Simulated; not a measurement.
**Tuning the hybrid under G0W0: GaS (P6_3/mmc)**

How do the start's gap and the G0W0 gap of GaS (P6_3/mmc) follow the exact-exchange fraction?

Program: an electronic-structure code. Level of theory: G0W0 on a series of starts, plane waves, PAW. Results are calculated unless marked as measured.

**What was measured.**

- Gap 3.05 eV: direct gap; 77 K; bulk crystal (earlier work) (quoted in “Vapor-liquid-solid growth of highly-mismatched semiconductor nanowires with high-fidelity van der Waals layer stacking”, 2022, arxiv:2211.03366).

- Gap 2.58 eV: indirect gap from Tauc plot; optical absorption, Tauc plot; 300 K; bulk crystal (layered crystal grown by chemical vapour transport with I2) (“Photoelectric Properties of GaS1−xSex (0 ≤ x ≤ 1) Layered Crystals”, 2024, pmc:11054839).

- Gap 2.52 eV: optical gap from photocurrent edge; photoconductivity spectroscopy; bulk crystal (thick flake, 300-350 nm, on Au electrodes) (“Growth and Liquid-Phase Exfoliation of GaSe1−xSx Crystals”, 2022, pmc:9605154).

This is a report of a sequence of runs, with most program output left out.

In doubt: masses and optical values from hybrid runs of this build are listed as unsure, which bears on the screening that GW takes from such a start.

## 1. The starting structure

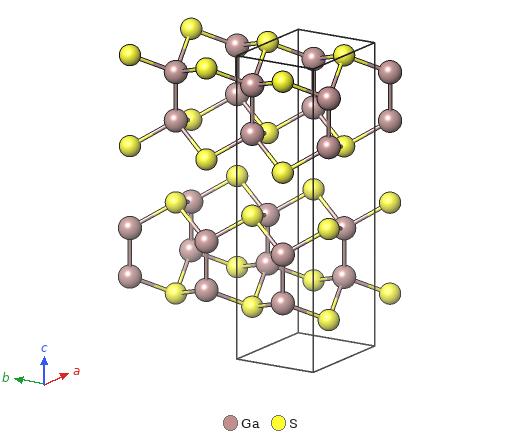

The starting structure, seen from a free direction (gallium pink, sulfur yellow). 2×3×1 cells are drawn.

As a file:

```cif
data_structure
_symmetry_space_group_name_H-M 'P 1'
_symmetry_Int_Tables_number 1
_cell_length_a 3.5850
_cell_length_b 3.5850
_cell_length_c 15.5000
_cell_angle_alpha 90.000
_cell_angle_beta 90.000
_cell_angle_gamma 120.000
_cell_volume 172.52
loop_
_atom_site_label
_atom_site_type_symbol
_atom_site_fract_x
_atom_site_fract_y
_atom_site_fract_z
_atom_site_occupancy
Ga1 Ga 0.33333 0.66667 0.17000 1
Ga2 Ga 0.66667 0.33333 0.67000 1
Ga3 Ga 0.33333 0.66667 0.33000 1
Ga4 Ga 0.66667 0.33333 0.83000 1
S5 S 0.33333 0.66667 0.60000 1
S6 S 0.66667 0.33333 0.10000 1
S7 S 0.33333 0.66667 0.90000 1
S8 S 0.66667 0.33333 0.40000 1
```

The cell and positions come from the Crystallography Open Database and are kept as given unless a step says otherwise. The default PAW set here is soft_2. Its files were made with PBE.

## 2. Start PBE

G0W0 replaces the xc potential by the self-energy, built once from these orbitals. Only a window of levels is corrected, while the sums run over the empty bands that the input names.

This step: G0W0 on PBE, plane waves, PAW.

input.yaml reads:

```yaml
crystal:
  lattice:
    - [3.585, 0.0, 0.0]
    - [-1.7925, 3.1047010726, 0.0]
    - [0.0, 0.0, 15.5]
  atoms:
    - { symbol: Ga, position: [0.3333333333, 0.6666666667, 0.17] }
    - { symbol: Ga, position: [0.6666666667, 0.3333333333, 0.67] }
    - { symbol: Ga, position: [0.3333333333, 0.6666666667, 0.33] }
    - { symbol: Ga, position: [0.6666666667, 0.3333333333, 0.83] }
    - { symbol: S, position: [0.3333333333, 0.6666666667, 0.6] }
    - { symbol: S, position: [0.6666666667, 0.3333333333, 0.1] }
    - { symbol: S, position: [0.3333333333, 0.6666666667, 0.9] }
    - { symbol: S, position: [0.6666666667, 0.3333333333, 0.4] }
kpoints:
  mp_grid: { grid: [6, 6, 2] }
hamiltonian:
  xc: pbe
scf:
  occupations: { method: fixed }
gw:
  n_empty_bands: 719
  ecut_chi: 150.0
  qp_bands: [v2, c2]
  qp_kpoints: band_edges
  screening: { model: contour_deformation }
```

Command:

```sh
$ dft run input.yaml --threads 3 --pin off --max-ram 92160MiB --backend cuda --events-out ev --progress --plain --runs-dir out --devices 1 --max-vram 13GiB  # rebuilt from the run's record
```

Run time: 2 min. Hardware: 1 × NVIDIA H100 80GB HBM3 (shared by 6 runs) with 3 threads of AMD EPYC 7R13 (Zen 3), shared host; peak memory 2.9 GiB; 3.1 min of CPU time.

This step gave:

* bands summed: 757
* RPA ε∞ on this mesh (eigenvalues): 5.328, 6.815, 6.815
* plane waves in the screening matrix: 739
* q-points in the mesh: 72
* G0W0 gap on the mesh: 2.415 eV
* k of the valence top: 0, 0, 0
* k of the conduction bottom: 0, -0.5, 0
* starting gap on the mesh: 1.576 eV
* Z at the valence top: 0.7644
* Z at the conduction bottom: 0.7942
* least direct G0W0 gap on the computed points: 2.720 eV

The gap on the mesh goes from 1.58 eV to 2.41 eV, a correction of +0.84 eV. Between the two edge states, bare exchange in place of the xc potential would open the gap by 5.72 eV, and correlation takes back 4.89 eV.

## 3. Start PBE with 5 % exact exchange

The share of exact exchange in the start is moved, to follow start and result together. These starts are built on PBE, whatever the semilocal base run was.

This step: G0W0 on PBE (exact-exchange fraction 0.05), plane waves, PAW.

Edit input.yaml of step 2 so:

```diff
@@ -17,3 +17,3 @@
 hamiltonian:
-  xc: pbe
+  xc: { exchange: pbe, correlation: pbe, exx: { coeff: 0.05 } }
 scf:
```

Elapsed: 3 min, on 1 × NVIDIA H100 80GB HBM3 (shared by 6 runs) with 3 threads; peak memory 3.3 GiB; 4 min of CPU time.

Numbers from this step:

```
bands summed                                 : 757
RPA ε∞ on this mesh (eigenvalues)            : 4.969, 6.337, 6.337
plane waves in the screening matrix          : 739
q-points in the mesh                         : 72
G0W0 gap on the mesh                         : 2.523 eV
k of the valence top                         : 0, 0, 0
k of the conduction bottom                   : 0, -0.5, 0
starting gap on the mesh                     : 1.845 eV
Z at the valence top                         : 0.7740
Z at the conduction bottom                   : 0.8024
least direct G0W0 gap on the computed points : 2.857 eV
```

Against the run with 6×6×2 mesh, 719 empty bands, screening to 150 eV on PBE, the gap moves by +0.11 eV, while the start moved by +0.27 eV.

## 4. Start PBE with 30 % exact exchange

This step: G0W0 on PBE (exact-exchange fraction 0.3), plane waves, PAW.

Edit input.yaml of step 3 so:

```diff
@@ -17,3 +17,3 @@
 hamiltonian:
-  xc: { exchange: pbe, correlation: pbe, exx: { coeff: 0.05 } }
+  xc: { exchange: pbe, correlation: pbe, exx: { coeff: 0.3 } }
 scf:
```

The job ended after 2.9 min (1 × NVIDIA H100 80GB HBM3 (shared by 6 runs) with 3 threads; peak memory 3.4 GiB).

Numbers from this step:

```yaml
bands_summed: 757
rpa_eps_infinity_on_this_mesh_eigenvalues: 3.876, 4.732, 4.732
plane_waves_in_the_screening_matrix: 739
g0w0_gap_on_the_mesh: 3.023 eV
k_of_the_valence_top: 0, 0, 0
k_of_the_conduction_bottom: 0, -0.5, 0
starting_gap_on_the_mesh: 3.250 eV
least_direct_g0w0_gap_on_the_computed_points: 3.495 eV
```

Against the run with 6×6×2 mesh, 719 empty bands, screening to 150 eV on PBE with 5 % exact exchange, the gap moves by +0.50 eV, while the start moved by +1.41 eV.

## 5. Start PBE with 40 % exact exchange

This step: G0W0 on PBE (exact-exchange fraction 0.4), plane waves, PAW.

Edit input.yaml of step 4 so:

```diff
@@ -17,3 +17,3 @@
 hamiltonian:
-  xc: { exchange: pbe, correlation: pbe, exx: { coeff: 0.3 } }
+  xc: { exchange: pbe, correlation: pbe, exx: { coeff: 0.4 } }
 scf:
```

The job ended after 3.5 min (1 × NVIDIA H100 80GB HBM3 (shared by 6 runs) with 3 threads; peak memory 3.4 GiB).

This step gave:

```yaml
bands_summed: 757
rpa_eps_infinity_on_this_mesh_eigenvalues: 3.596, 4.314, 4.314
plane_waves_in_the_screening_matrix: 739
g0w0_gap_on_the_mesh: 3.205 eV
k_of_the_valence_top: 0, 0, 0
k_of_the_conduction_bottom: 0, -0.5, 0
starting_gap_on_the_mesh: 3.836 eV
least_direct_g0w0_gap_on_the_computed_points: 3.733 eV
```

Against the run with 6×6×2 mesh, 719 empty bands, screening to 150 eV on PBE with 30 % exact exchange, the gap moves by +0.18 eV, while the start moved by +0.59 eV.

## 6. Start PBE with 60 % exact exchange

This step: G0W0 on PBE (exact-exchange fraction 0.6), plane waves, PAW.

Edit input.yaml of step 5 so:

```diff
@@ -17,3 +17,3 @@
 hamiltonian:
-  xc: { exchange: pbe, correlation: pbe, exx: { coeff: 0.4 } }
+  xc: { exchange: pbe, correlation: pbe, exx: { coeff: 0.6 } }
 scf:
```

It took 2.8 min on 1 × NVIDIA H100 80GB HBM3 (shared by 6 runs) with 3 threads; peak memory 3.4 GiB.

This step gave:

| Property | Result |
| --- | --- |
| bands summed | 757 |
| RPA ε∞ on this mesh (eigenvalues) | 3.167, 3.690, 3.690 |
| plane waves in the screening matrix | 739 |
| G0W0 gap on the mesh | 3.546 eV |
| k of the valence top | 0, 0, 0 |
| k of the conduction bottom | 0, -0.5, 0 |
| starting gap on the mesh | 5.038 eV |
| least direct G0W0 gap on the computed points | 4.186 eV |

Against the run with 6×6×2 mesh, 719 empty bands, screening to 150 eV on PBE with 40 % exact exchange, the gap moves by +0.34 eV, while the start moved by +1.20 eV.

## 7. Start PBE with 75 % exact exchange

This step: G0W0 on PBE (exact-exchange fraction 0.75), plane waves, PAW.

Edit input.yaml of step 6 so:

```diff
@@ -17,3 +17,3 @@
 hamiltonian:
-  xc: { exchange: pbe, correlation: pbe, exx: { coeff: 0.6 } }
+  xc: { exchange: pbe, correlation: pbe, exx: { coeff: 0.75 } }
 scf:
```

Elapsed: 3.5 min, on 1 × NVIDIA H100 80GB HBM3 (shared by 6 runs) with 3 threads; peak memory 3.4 GiB.

Numbers from this step:

```yaml
bands_summed: 757
rpa_eps_infinity_on_this_mesh_eigenvalues: 2.922, 3.346, 3.346
plane_waves_in_the_screening_matrix: 739
g0w0_gap_on_the_mesh: 3.782 eV
k_of_the_valence_top: 0, 0, 0
k_of_the_conduction_bottom: 0, -0.5, 0
starting_gap_on_the_mesh: 5.964 eV
least_direct_g0w0_gap_on_the_computed_points: 4.506 eV
```

Against the run with 6×6×2 mesh, 719 empty bands, screening to 150 eV on PBE with 60 % exact exchange, the gap moves by +0.24 eV, while the start moved by +0.93 eV.

## 8. Start Hartree-Fock

This step: G0W0 on Hartree-Fock, plane waves, PAW.

Edit input.yaml of step 7 so:

```diff
@@ -17,3 +17,3 @@
 hamiltonian:
-  xc: { exchange: pbe, correlation: pbe, exx: { coeff: 0.75 } }
+  xc: hf
 scf:
```

The job ended after 4.2 min (1 × NVIDIA H100 80GB HBM3 (shared by 6 runs) with 3 threads; peak memory 3.4 GiB).

Numbers from this step:

| Property | Result |
| --- | --- |
| bands summed | 757 |
| RPA ε∞ on this mesh (eigenvalues) | 2.597, 2.869, 2.869 |
| plane waves in the screening matrix | 739 |
| G0W0 gap on the mesh | 4.103 eV |
| k of the valence top | 0, 0, 0 |
| k of the conduction bottom | 0, -0.5, 0 |
| starting gap on the mesh | 7.775 eV |
| least direct G0W0 gap on the computed points | 4.981 eV |

Against the run with 6×6×2 mesh, 719 empty bands, screening to 150 eV on PBE with 75 % exact exchange, the gap moves by +0.32 eV, while the start moved by +1.81 eV.

## 9. The series

All with 6×6×2 mesh, 719 empty bands, screening to 150 eV. The hybrids mix exact exchange into PBE; the row at zero is PBE, and that at one is Hartree-Fock, without correlation. Times are wall times on 1 × NVIDIA H100 80GB HBM3 (shared by 6 runs) with 3 threads of AMD EPYC 7R13 (Zen 3), shared host, good to a factor of about two.

| exact-exchange fraction | starting gap (eV) | G0W0 gap (eV) | shift (eV) | mean RPA ε∞ | time |
| --- | --- | --- | --- | --- | --- |
| 0 | 1.58 | 2.41 | +0.84 | 6.32 | 2 min |
| 0.05 | 1.84 | 2.52 | +0.68 | 5.88 | 3 min |
| 0.3 | 3.25 | 3.02 | −0.23 | 4.45 | 2.9 min |
| 0.4 | 3.84 | 3.21 | −0.63 | 4.07 | 3.5 min |
| 0.6 | 5.04 | 3.55 | −1.49 | 3.52 | 2.8 min |
| 0.75 | 5.96 | 3.78 | −2.18 | 3.21 | 3.5 min |
| 1 | 7.77 | 4.10 | −3.67 | 2.78 | 4.2 min |

How the two edges are built up, in eV (the quasiparticle level is the starting level plus Σx plus Σc less Vxc):

| run | edge | start | Σx | Σc | Vxc | Z | QP |
| --- | --- | --- | --- | --- | --- | --- | --- |
| PBE | valence top | 6.35 | -17.55 | 1.30 | -15.52 | 0.76 | 5.63 |
| PBE | conduction bottom | 7.93 | -8.09 | -3.59 | -11.79 | 0.79 | 8.04 |
| Hartree-Fock | valence top | 3.96 | -17.50 | 0.94 | -17.50 | 0.88 | 4.89 |
| Hartree-Fock | conduction bottom | 11.74 | -6.50 | -2.76 | -6.51 | 0.89 | 9.00 |

For a hybrid start, Vxc holds its share of exact exchange.

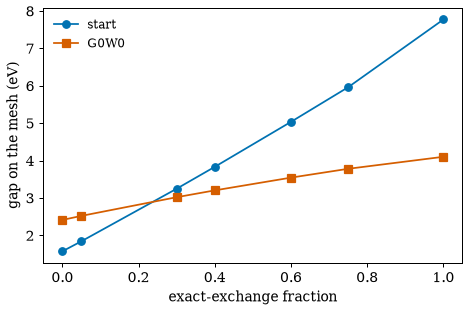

Starting and G0W0 gaps against the exact-exchange fraction.

## 10. Outcome

* PBE: start 1.58 eV, G0W0 2.41 eV
* PBE with 5 % exact exchange: start 1.84 eV, G0W0 2.52 eV
* PBE with 30 % exact exchange: start 3.25 eV, G0W0 3.02 eV
* PBE with 40 % exact exchange: start 3.84 eV, G0W0 3.21 eV
* PBE with 60 % exact exchange: start 5.04 eV, G0W0 3.55 eV
* PBE with 75 % exact exchange: start 5.96 eV, G0W0 3.78 eV
* Hartree-Fock: start 7.77 eV, G0W0 4.10 eV
* known limits: not at the basis limit; no spin-orbit coupling

**Reading.** From 0 to 1 the starting gap changes by +6.20 eV and the G0W0 gap by +1.69 eV, while the mean ε∞ goes from 6.32 to 2.78. The correction changes sign near 0.24, where start and G0W0 agree at about 2.90 eV; one over ε∞ there is 0.21. Against experiment, by G0W0@PBE: the direct gap of 2.72 eV lies −0.33 eV from the measured 3.05 eV (direct, 77 K, quoted 2022); the gap of 2.41 eV lies −0.17 eV from the measured 2.58 eV (indirect, 300 K, 2024); the gap of 2.41 eV lies −0.11 eV from the measured 2.52 eV (optical, 2022). An exciton line or allowed optical edge lies below the quasiparticle gap by the binding energy; a forbidden edge can push the onset above it. The fundamental gap at the top of the series is 4.10 eV. These are gaps on a coarse mesh. The calculation has static nuclei and no excitons; a measured gap holds zero-point and thermal motion, which mostly lowers it. Bands and cutoff are finite, so the gap is not at the basis limit. The miss can reach some tenths of an eV and take either sign; the mesh is an error of its own. The program warns that the mesh is coarse for exact exchange, which bears on the hybrid start's gap. The many-body steps are scalar-relativistic: spin-orbit coupling is not in them.

[Paths, hosts, dates, memory and timing lines, banners, echoed tables and standing remarks are left out of the program output.]

[Logs are printed without paths, hosts, clocks, repeated set-up lines and the standing remarks that a program may print on its own settings, such as how far it seeks lower states.]

[Runs of the session that timed out or met a known fault of the program may be left out.]

[Cells called generated may have been cut or substituted from an entry of the Crystallography Open Database or the Materials Project.]

[Hosts, paths, dates, database ids (printed as entryN), source tags and the programs' standing remarks are cut or masked in the printed files.]
